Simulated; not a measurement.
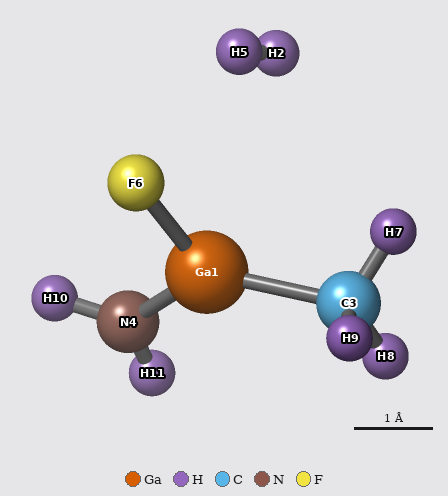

The input geometry (ball-and-stick view, seen at a tilt; atoms are numbered from 1 in the order of the input). Sticks mark near contacts.

**Single-point calculation, with input and output: CH7FGaN**

- system: CH7FGaN
- method: RKS PBE0-D4/def2-TZVPP

The geometry is the product side of a reaction. The reaction was set up to form Ga1–F6 and H2–H5 and to break Ga1–H2 and H5–F6 (atoms counted from 1 in the order of the input); sticks are drawn by distance alone. The geometry comes from this level: PBE0-D4/def2-TZVP.

### Output
```
Functional definition: PBE0
  name "PBE0"
  cite "Adamo & Barone, J. Chem. Phys. 110, 6158 (1999) doi:10.1063/1.478522"
  cite "Perdew, Burke & Ernzerhof, Phys. Rev. Lett. 77, 3865 (1996) doi:10.1103/PhysRevLett.77.3865"
  parent pbe
  parameter a = 0.25
  parameter kappa = 0.804
  parameter beta = 0.06672455060314922
  exchange = (1 - a)*pbe_x(kappa = kappa, mu = beta*pi^2/3) + a*exact_x
  correlation = pbe_c(beta = beta)
1317 factors; their error is unknown
mean field evaluation 1: about -57713.5032 eV, gradient 8.6e1 eV
mean field evaluation 2: about -57696.6670 eV, gradient 1.2e2 eV
mean field evaluation 4: about -57726.8743 eV, gradient 6.7e0 eV
mean field evaluation 8: about -57727.1735 eV, gradient 3.4e-1 eV
mean field evaluation 16: about -57727.1737 eV, gradient 2.2e-5 eV
mean field -57727.17365418 eV, -2121.4345029074 hartree, gradient 2.2e-5 eV, S^2 0.000000; 0 other end points of the search recorded, 0 dependent functions left out
reference -57727.17368803 eV, -2121.4345041513 hartree; 30, 30 occupied and 209, 209 virtual orbitals, 1317 factors
Total energy: -57727.32122858 eV, -2121.4399261665 hartree
```

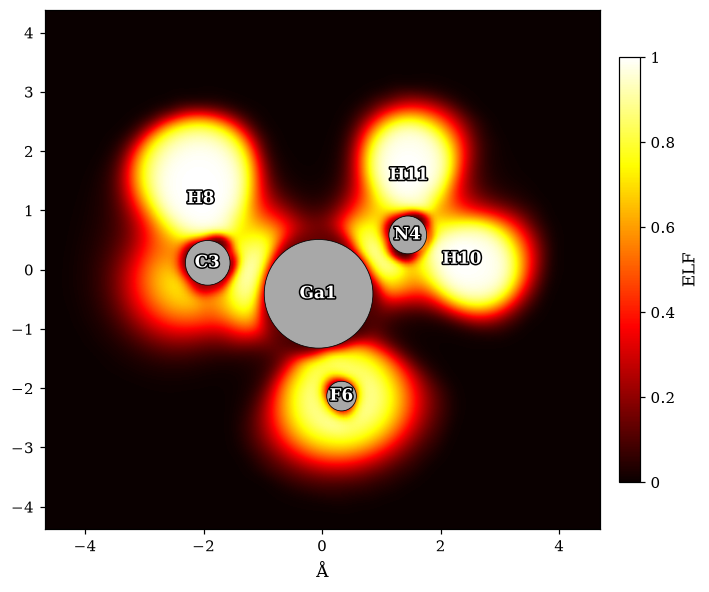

ELF on the plane of atoms Ga1, N4 and H10. Grey discs, where drawn, cover atomic cores. Atoms in the plane: Ga, C, N, F and H. Ga–F (1.77 Å): the ELF peaks at about 0.85 in the valence shell of F, 0.5 Å from its nucleus, and is about 0.15 at the midpoint. Ga–N (1.80 Å): the ELF peaks at about 0.85 in the valence shell of N, 0.6 Å from its nucleus, and is about 0.30 at the midpoint. C–Ga (1.94 Å): the ELF peaks at about 0.90 in the valence shell of C, 0.7 Å from its nucleus, and is about 0.55 at the midpoint. N–H (1.00 Å): the ELF climbs to about 1 towards the hydrogen, as it does in any bond to H (a covalent bond by its length).

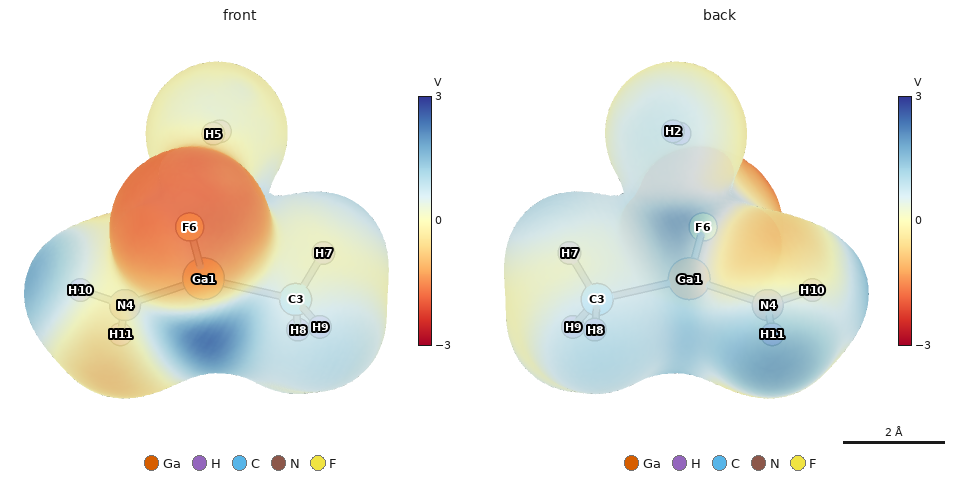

The electrostatic potential painted on the density surface at 0.002 e/bohr³, seen face on and from behind; red is negative and blue positive.

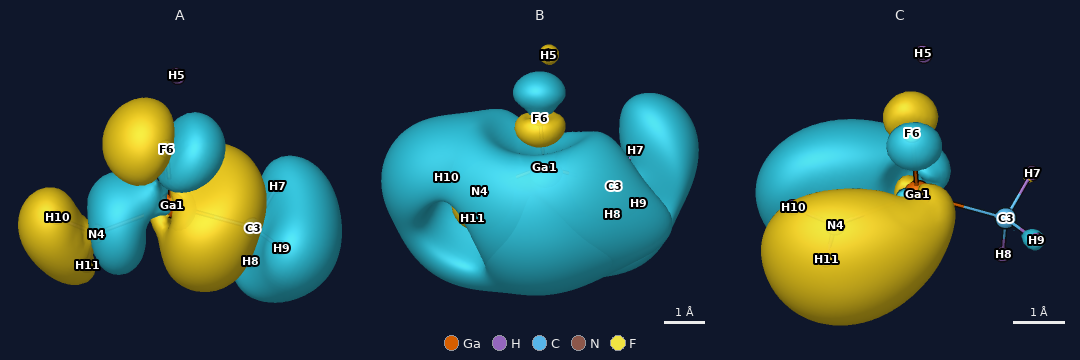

Three frontier orbitals at ±0.05 Å⁻³ᐟ² (yellow and cyan are the two phases). A is the HOMO−1 (−8.83 eV). By Hirshfeld shares it lies mainly on C3 (40 %), Ga1 (20 %), F6 (15 %) and N4 (10 %). C is the HOMO (−7.48 eV). B is the LUMO (0.08 eV). Its weight (Hirshfeld) is mainly on Ga1 (45 %), C3 (10 %) and N4 (10 %). The HOMO–LUMO gap is 7.56 eV between the orbital energies.

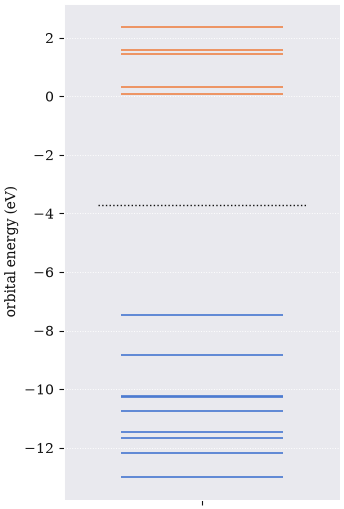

Orbital energies near the frontier; the dotted line parts filled from empty levels, and levels within 0.02 eV of each other stand side by side. Highest filled −7.48 eV, lowest empty 0.08 eV, 7.56 eV apart.

This output came from the following input.

### Input file
```yaml
crystal:
  periodic: [false, false, false]
  atoms:
    - {symbol: Ga, position_ang: [-0.085736, -0.591652, -0.010972]}
    - {symbol: H, position_ang: [1.643559, 1.547688, 1.549376]}
    - {symbol: C, position_ang: [0.096661, 0.428525, -1.653753]}
    - {symbol: N, position_ang: [-1.498144, -0.823484, 1.086063]}
    - {symbol: H, position_ang: [1.942278, 0.862588, 1.512056]}
    - {symbol: F, position_ang: [1.312433, -1.511096, 0.563411]}
    - {symbol: H, position_ang: [0.931487, 1.124907, -1.560018]}
    - {symbol: H, position_ang: [-0.810221, 0.988924, -1.881998]}
    - {symbol: H, position_ang: [0.313495, -0.245520, -2.484381]}
    - {symbol: H, position_ang: [-1.448152, -1.386852, 1.917342]}
    - {symbol: H, position_ang: [-2.397658, -0.393928, 0.962874]}
basis:
  gaussian: {orbitals: def2-TZVPP}
hamiltonian: {xc: pbe0, dispersion: d4}
output: {orbitals: {seedname: orbitals}}
```

Run as:
```bash
dft run in.yaml --threads 8 --pin off --events-out ev --progress --plain --max-ram 19148MiB
```

### Summary

| quantity | value |
| --- | --- |
| outcome | converged |
| total energy | −57727.3212 eV |
| mean-field energy | −57727.1737 eV |
| dispersion energy | −0.1475 eV |
| SCF solution under orbital rotations | stable |
| HOMO | −7.48 eV |
| LUMO | 0.08 eV |
| hardware | 8 threads of Intel Xeon, 31 GiB of memory available, shared host |
| wall time | 0.8 s (CPU time 5.1 s) |
| peak memory | 0.6 GiB |
